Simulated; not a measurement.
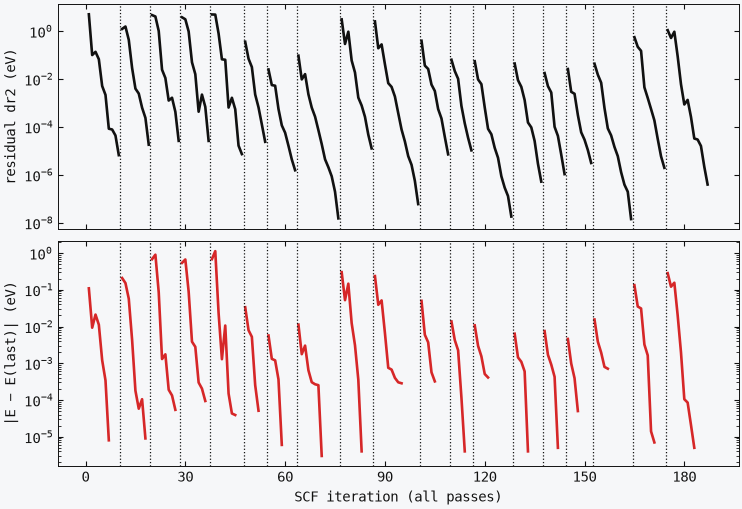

The plot shows the SCF iterations of a calculation: density residual dr2, distance of the Harris–Foulkes energy from its last value in each pass. Each stretch between dotted lines is the SCF of one geometry step of a relaxation. Energy differences below 3 × 10⁻⁶ eV aren't drawn. The starting density is a sum of atomic densities corrected by a trained network.

The run: Ta2Cu3N2 (interface cell, 35 atoms in the cell), by DFT PBE, scalar-relativistic, plane waves, PAW; cutoff 420 eV, 8×6×1 k-mesh, Gaussian smearing of 0.1 eV.

> Did the calculation converge?

It was still iterating, at step 187, when the time limit ended it. There are 19 passes, of 7 to 14 iterations. In pass 19, the residual is still falling at the last step (down to 4 × 10⁻⁷).

Timing: a run of the PBE relaxation behind this was stopped at its time limit after 54 min of wall time on 8 threads of Intel Xeon Platinum 8259CL (Skylake/Cascade Lake). Shared host; development build.
